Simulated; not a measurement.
# Charge state 0 of H_N in Be3N2 (P6_3/mmc), part 2 of 2

One charge state (0) of a hydrogen on a lattice site in Be3N2 (P6_3/mmc), run in a cell of 120 host atoms with 1 N taken out and 1 H put in.

Plane-wave PAW DFT, PBEsol and r2SCAN; relaxation and single points of a defect supercell.

So far: The structure; Relaxation, PBEsol.

## Step 3: Single point on the relaxed structure

Level of this step: plane-wave PAW DFT, PBEsol; single point of a neutral defect supercell on the structure relaxed with PBEsol.

The relaxed structure is kept and the sampling changed to a 2×2×2 shifted mesh. This run also reports how far each state near the gap is spread.

The sampling is now a 2×2×2 shifted mesh.

q0.point/input.yaml

```yaml
crystal:
  checkpoint: "../q0.relax_smeared.run"
  host: checkpoint
basis:
  ecutwfc: 420
  xc_grid: 2
hamiltonian:
  xc: pbesol
kpoints:
  mp_grid: { grid: [2, 2, 2], shift: [0.5, 0.5, 0.5] }
scf:
  occupations: { method: fermi_dirac, width: 0.01 }
  max_iter: 100
output:
  forces: true
  eigenvalues: true
  charged_corrections:
    epsilon: [4.54, 4.54, 5.47]
    static_epsilon: [11.71, 11.71, 32.82]
    defect_position: [0.5, 0.5, 0.5]
  eigenstates: { localisation: true }
  populations: true
  band_densities: [{ bands: [v1, v1] }, { bands: [c1, c1] }]
  write_density: true
  write_potential: true
  volumetric_format: npy
checkpoint:
  read: "../q0.relax_smeared.run"
  write: "../q0.point.run"
  compress: false
  write_wavefunctions: false
  write_every: 100000
```

Command:

```bash
> dft run input.yaml --threads 4 --pin off --max-ram 7536MiB --backend cpu --events-out ev --progress --plain --runs-dir out
```

Numbers of over 12 decimals in the logs are rounded to 6 here.

Log:

```text
[...]
crystal.checkpoint: the structure is that of <dir>, a `relax` run, at its step 18: its result, under pbesol at a charge of 0 e; 120 atoms read, 0 with a starting moment; crystal.structure_sha256 for this input is
[...]
Crystal: 120 atoms, lattice volume = 812.349 Å³
Basis set: ecut = 420 eV, 15933 PW (Γ), exchange–correlation on 144×144×144 points (8 copies of the dense FFT grid, shifted against one another)
Bands: 310, of which v1, the nominal top of the filled ones, is band 190 counted from 1 (189 counted from 0)
Symmetry: 1 space group operations
[...]
k-points: 4 of 8 (time reversal used)
[...]
Stability of the state it starts from, as read at its close in the unpolarized treatment: not read negative (Ritz values of 1 − χ₀K, real part plus size of imaginary part, from 1.2 to 1.5, by its mixing steps under no symmetry)
[...]
iter 1 solved again at ethr=2.47e-7 eV; its pass at ethr=3.10e-3 eV (dr2=9.39e-4 eV) is discarded
[...]
SCF iter   6: F=-24438.003861 eV  HF=-24438.003861 eV  |F-HF|=2.04e-9  |Δ(HF+E_count)|=   9.60e-9  Δρ=5.27e-7  dr2=2.84e-9  ethr=9.31e-12  ⟨swp⟩=19.8  Hψ=9849  notcnv=0
SCF 1 converged in 6 iterations: F = -24438.003861 eV  dr2 = 2.84e-9
[...]
SCF converged after 6 iterations
Free energy (F): -24438.003861 eV
[...]
Internal energy: -24438.003861 eV  (E = F + TS)
E sigma→0 (E₀):  -24438.003861 eV
Fermi energy:    10.593398 eV
[...]
--- Forces (eV/Å), atoms counted from 1 ---
  atom   1  Be     0.00140261    -0.00339038     0.00013364
  atom   2  Be     0.00045117    -0.00328544    -0.00076261
  [... 3 atoms left out ...]
  atom   6  Be     0.00048390     0.00589628    -0.00920290
  [... 35 atoms left out ...]
  atom  42  Be     0.01247704     0.00466846    -0.00155426
  [... 27 atoms left out ...]
  atom  70  Be    -0.01253415     0.00486351    -0.00351764
  [... 12 atoms left out ...]
  atom  83  N     -0.00397593     0.00563364    -0.01027319
  [... 10 atoms left out ...]
  atom  94  Be     0.00918475     0.00079654    -0.00063190
  atom  95  Be    -0.01135356     0.00412370    -0.00411840
  [... 5 atoms left out ...]
  atom 101  Be     0.00065177    -0.02029712     0.01230561
  [... 1 atom left out ...]
  atom 103  Be     0.00094174    -0.01088444     0.01198014
  [... 2 atoms left out ...]
  atom 106  Be    -0.00139353     0.00951987     0.01382876
  [... 5 atoms left out ...]
  atom 112  H     -0.00018121     0.01646287     0.03217814
  [... 8 atoms left out ...]
  max |Σ_I F_I| component: 6.24e-5 eV/Å
--- Band table (eV) ---
[...]
[... further k-points left out ...]
--- Löwdin populations: 120 sites ---
  site symbol       q [e]
     0     Be      0.5211
     1     Be      0.5211
  [... 3 atoms left out ...]
     5     Be      0.6783
  [... 35 atoms left out ...]
    41     Be      0.7299
  [... 27 atoms left out ...]
    69     Be      0.7299
  [... 12 atoms left out ...]
    82      N      6.7530
  [... 10 atoms left out ...]
    93     Be      0.5177
    94     Be      0.5177
  [... 5 atoms left out ...]
   100     Be      0.5235
  [... 1 atom left out ...]
   102     Be      0.5660
  [... 2 atoms left out ...]
   105     Be      0.5207
  [... 5 atoms left out ...]
   111      H      1.6345
  [... 8 atoms left out ...]
  spilling = 0.050914 (of n_electrons = 380.000000)
--- Band densities, each state counted as filled ---
  window                                       electrons  max residual (eV)  cut levels
  bands: [v1, v1]                               2.000000             1.1e-9           0
  bands: [c1, c1]                               2.000000             1.8e-5           0
```

The job ended after 1.8 min (4 threads of Arm Neoverse V2, shared host; peak memory 4.6 GiB; 6.9 min of CPU time).

The column dr2 measures how far the density is from self-consistency, as an energy; F and HF (Harris–Foulkes) agree once it is small.

Under PBEsol at a 2×2×2 shifted mesh the largest force component on this structure is 0.04 eV/Å.

From eigenstates.tsv, first k-point; energies on the run's zero. The participation number counts the atoms that a state is spread over, of 120; bands count from 0.

```tsv
spin	band	energy (eV)	occupation	participation	largest share on	share
both	184	7.168	2.00	50.0	N57	0.05
both	185	7.223	2.00	62.7	N57	0.03
both	186	7.255	2.00	57.9	N56	0.03
both	187	7.255	2.00	57.7	N26	0.04
both	188	7.516	2.00	61.2	N26	0.03
both	189	9.552	2.00	12.2	Be42	0.15
both	190	11.819	0.00	22.9	Be6	0.10
both	191	11.925	0.00	23.1	Be94	0.09
both	192	12.159	0.00	106.3	Be42	0.02
both	193	12.202	0.00	84.7	Be107	0.02
both	194	12.366	0.00	79.7	Be47	0.03
```

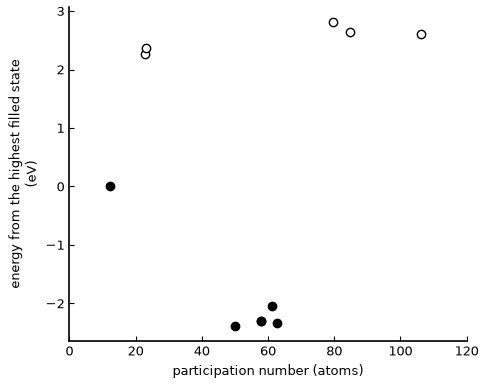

States next to the filling edge at the first k-point: energy against spread. Filled marks are occupied, open marks empty.

Under PBEsol at the first k-point of a 2×2×2 shifted mesh, the highest filled state is spread over 12 of 120 atoms, and the lowest empty one, 2.27 eV above it, is spread over 23 of 120 atoms.

Valence electrons by atom (Löwdin), nearest atoms first, with the excess over far atoms of the same element, which can also hold differences between inequivalent host sites (the log counts sites from 0):

```tsv
atom	distance from the centre (Å)	electrons	excess
H112	0.96	1.634	-
Be70	1.84	0.730	0.210
Be42	1.84	0.730	0.210
Be6	1.90	0.678	0.158
Be95	1.93	0.518	-0.002
Be94	1.94	0.518	-0.002
Be101	1.94	0.523	0.003
Be103	2.25	0.566	0.046
```

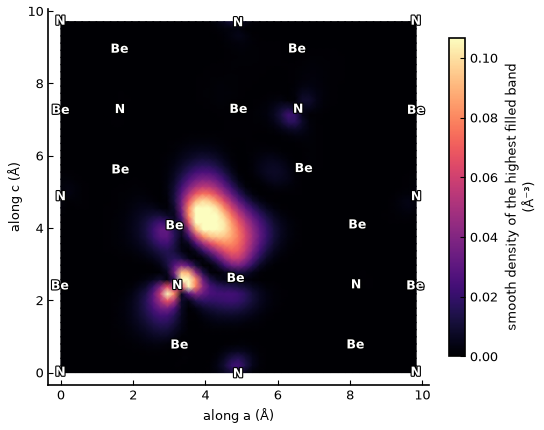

Smooth density of the highest filled band in the ac plane at fractional y = 0.500, through the centre, with atoms of Be and N within 0.45 Å of it.

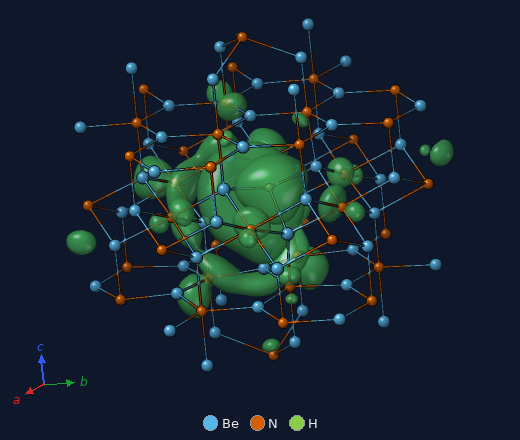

Surface of smooth density of the highest filled band = 0.014 Å⁻³, which holds about 70 % of the integral of its size. Atoms within 5.5 Å of the centre are drawn.

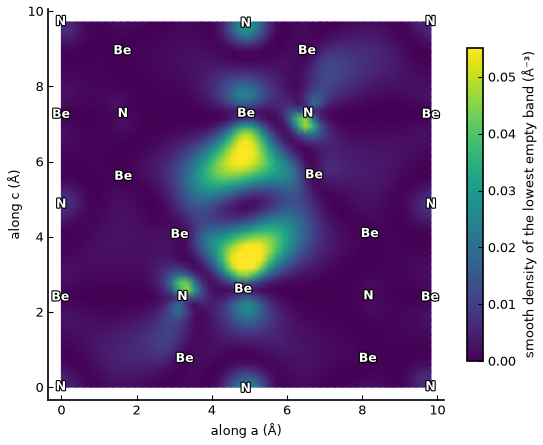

Smooth density of the lowest empty band in the ac plane at fractional y = 0.500, through the centre, with atoms of Be and N within 0.45 Å of it.

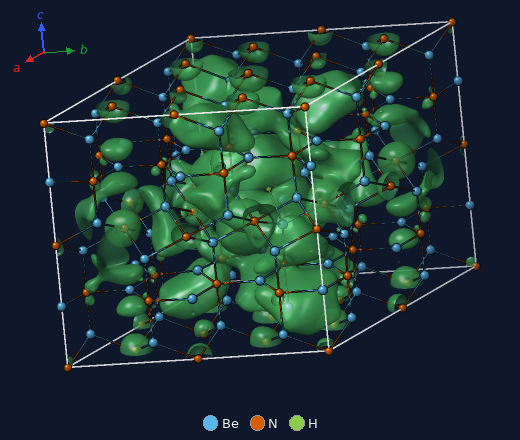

Surface of smooth density of the lowest empty band = 0.0026 Å⁻³, which holds about 70 % of the integral of its size.

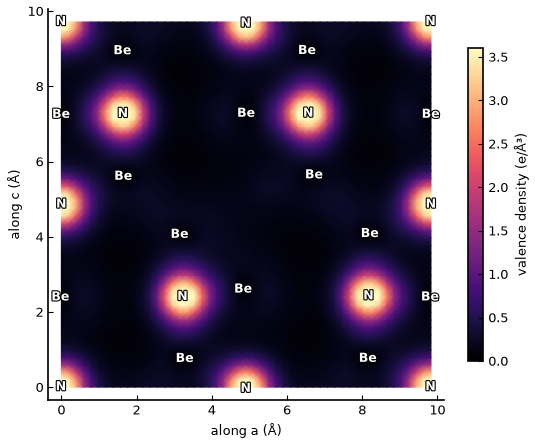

Valence density in the ac plane at fractional y = 0.500, through the centre, with atoms of Be and N within 0.45 Å of it. It is the smooth field of the valence electrons, not physical close to the nuclei.

## Step 4: Single point on the relaxed structure, r2SCAN

r2SCAN on the same structure is run to see how far the result rests on the functional, though not on the errors that semilocal functionals share; the sampling changes too, to one point at (¼, ¼, ¼), so differences hold both changes. This run also reports how far each state near the gap is spread.

The sampling is now one point at (¼, ¼, ¼).

q0.r2scan/input.yaml, as its differences from q0.point/input.yaml of step 3:

```diff
@@ -4,8 +4,8 @@
 basis:
-  ecutwfc: 420
+  ecutwfc: 500
   xc_grid: 2
 hamiltonian:
-  xc: pbesol
+  xc: r2scan
 kpoints:
-  mp_grid: { grid: [2, 2, 2], shift: [0.5, 0.5, 0.5] }
+  mp_grid: { grid: [1, 1, 1], shift: [0.25, 0.25, 0.25] }
 scf:
@@ -27,4 +27,3 @@
 checkpoint:
-  read: "../q0.relax_smeared.run"
-  write: "../q0.point.run"
+  write: "../q0.r2scan.run"
   compress: false
```

Log:

```text
[...]
Crystal: 120 atoms, lattice volume = 812.349 Å³
Basis set: ecut = 500 eV, 20549 PW (Γ), exchange–correlation on 144×144×144 points (8 copies of the dense FFT grid, shifted against one another)
Bands: 310, of which v1, the nominal top of the filled ones, is band 190 counted from 1 (189 counted from 0)
Symmetry: 1 space group operations
[...]
k-points: 1
[...]
SCF iter   1: F=—  HF=-24951.476598 eV  |F-HF|=—  |Δ(HF+E_count)|=         —  Δρ=1.03e-2  dr2=1.30e0  dr2_τ=1.01e1  ethr=1.77e-3  ⟨swp⟩=7.0  Hψ=1764  notcnv=0  defer=93
[...]
SCF iter   9: F=-24958.738272 eV  HF=-24958.738272 eV  |F-HF|=8.95e-10  |Δ(HF+E_count)|=   2.02e-9  Δρ=1.07e-6  dr2=6.19e-9  dr2_τ=9.22e-10  ethr=2.63e-11  ⟨swp⟩=24.0  Hψ=3022  notcnv=0
SCF 1 converged in 9 iterations: F = -24958.738272 eV  dr2 = 6.19e-9
[...]
SCF converged after 9 iterations
Free energy (F): -24958.738272 eV
[...]
[... 5 atoms left out ...]
  atom 112  H     -0.00029660     0.10378732    -0.05395143
[...]
max |Σ_I F_I| component: 4.53e-2 eV/Å
--- Band table (eV) ---
[...]
--- Löwdin populations: 120 sites ---
  site symbol       q [e]
     0     Be      0.5051
     1     Be      0.5052
[...]
5     Be      0.6736
[...]
41     Be      0.7271
[...]
69     Be      0.7272
[...]
82      N      6.8100
[...]
93     Be      0.5009
    94     Be      0.5009
  [... 5 atoms left out ...]
   100     Be      0.5060
  [... 1 atom left out ...]
   102     Be      0.5522
  [... 2 atoms left out ...]
   105     Be      0.5018
  [... 5 atoms left out ...]
   111      H      1.6617
  [... 8 atoms left out ...]
  spilling = 0.047429 (of n_electrons = 380.000000)
--- Band densities, each state counted as filled ---
  window                                       electrons  max residual (eV)  cut levels
  bands: [v1, v1]                               2.000000            8.4e-10           0
  bands: [c1, c1]                               2.000000             1.7e-4           0
[key lines of the parts left out:]
Fermi energy:    10.988817 eV
```

Wall time 41 s (4 threads); peak memory 2.1 GiB; 2.6 min of CPU time.

Under r2SCAN at one point at (¼, ¼, ¼) the largest force component on this structure is 0.14 eV/Å, so it isn't at rest in these settings.

Under r2SCAN at one point at (¼, ¼, ¼), the highest filled state is spread over 12 of 120 atoms, and the lowest empty one, 2.72 eV above it, is spread over 21 of 120 atoms.

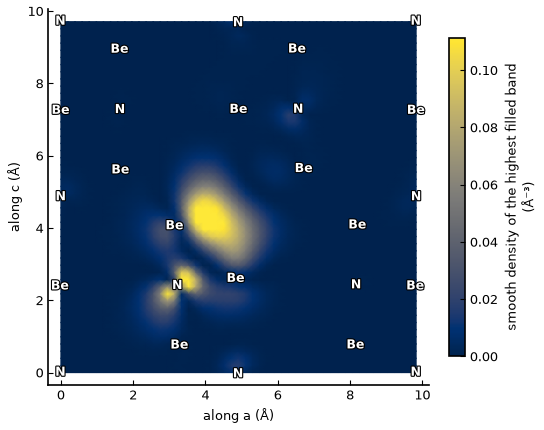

Smooth density of the highest filled band in the ac plane at fractional y = 0.500, through the centre, with atoms of Be and N within 0.45 Å of it.

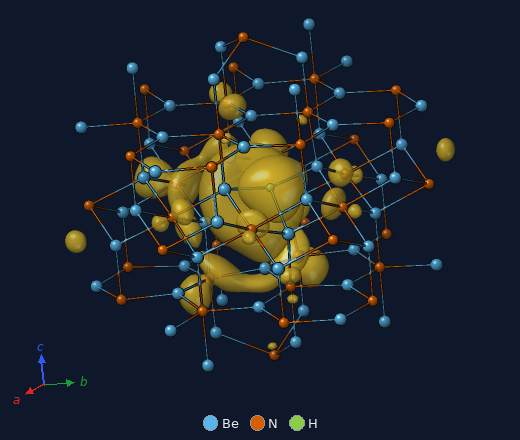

Surface of smooth density of the highest filled band = 0.016 Å⁻³, which holds about 70 % of the integral of its size. Atoms within 5.5 Å of the centre are drawn.

From the caveats of place-levels on the PBEsol run of this state at a 2×2×2 shifted mesh, each cut to its opening words:

- charge 0: its displacements don't fall off away from the defect: farther atoms stand 0.015 Å off the host's places

## Step 5: Results

```
charge                                                                     : 0
total moment                                                               : none, the run has no spin polarisation
energy gained in the first finished relaxation of this state as set up     : 4.72 eV, from the randomly displaced start
largest displacement from the ideal sites (PBEsol)                         : 0.96 Å
neighbours of H112 (PBEsol)                                                : Be 1.50, Be 1.52, Be 1.52, Be 2.13, N 2.28, N 2.28 Å
move of H112 off its site                                                  : 0.96 Å
highest filled state at the first k-point (PBEsol, 2×2×2 shifted mesh)     : spread over 12 of 120 atoms
lowest empty state at the first k-point (PBEsol, 2×2×2 shifted mesh)       : 2.27 eV above it, spread over 23 of 120 atoms
highest filled state at the first k-point (r2SCAN, one point at (¼, ¼, ¼)) : spread over 12 of 120 atoms
lowest empty state at the first k-point (r2SCAN, one point at (¼, ¼, ¼))   : 2.72 eV above it, spread over 21 of 120 atoms
```

At charge 0 the cell relaxes by 4.72 eV from its start (a figure that depends in part on that start) in its first finished relaxation; after the last one (PBEsol) atoms stand up to 0.96 Å from the ideal sites; at the first k-point (PBEsol, 2×2×2 shifted mesh) the highest filled state is spread over 12 of 120 atoms and the lowest empty one lies 2.27 eV above it. place-levels (PBEsol) holds charge 0 at 0 μB (lowest) and 2 μB (1.10 eV over the lowest), and puts (+1/0) at 2.15 eV (no change of the lowest state) and (0/−1) at 3.61 eV above the valence top, with a gap of 3.25 eV. The energy fell by 4.715 eV from the randomly displaced start; against the sites as typed, H112 ends farthest off, by 0.96 Å, once the mean shift is taken out. H112 ends 0.96 Å from where it was put, so the defect's name tells the start alone. Fixed occupations did not converge here, and a width of 0.01 eV did. Keep in mind (PBEsol results): PBEsol makes the gap too small and tends to spread out bound carriers.

[Logs are printed without paths, hosts, clocks, repeated set-up lines and the standing remarks that a program may print on its own settings, such as how far it seeks lower states.]

[Hosts, paths, dates, database ids (printed as entryN), source tags and the programs' standing remarks are cut or masked in the printed files.]

[A defect's name tells the site on which it was built; relaxed atoms can leave that site.]

[For some hosts the program warned that the k-mesh of the response run may be too coarse for force constants and the static dielectric constant; such warnings are not shown here.]
